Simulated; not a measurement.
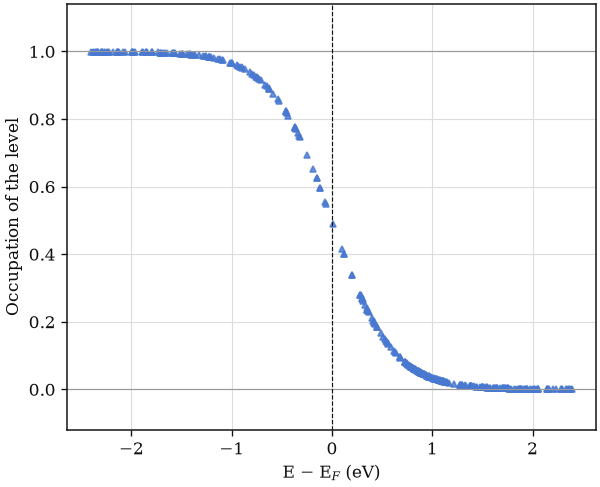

Occupations of the one-electron levels of the k mesh against their energy, from a run on MnSe, space group F-43m (No. 216), 2 atoms in the cell, with the program.

**Name the smearing function and its width.**

Fermi-Dirac smearing with a width of 0.3 eV. The occupations stay between 0 and 1 and have long exponential tails; the slope at the Fermi level is 1/(4 × width).

**Is that width safe?**

It is wide: energies, forces and moments pick up smearing errors, and small gaps get partly filled, so it should be reduced or extrapolated to zero width.

Timing: the run behind this (2 atoms in its input) took 49 s (wall time) on one thread (processor not recorded). The program was a development build.
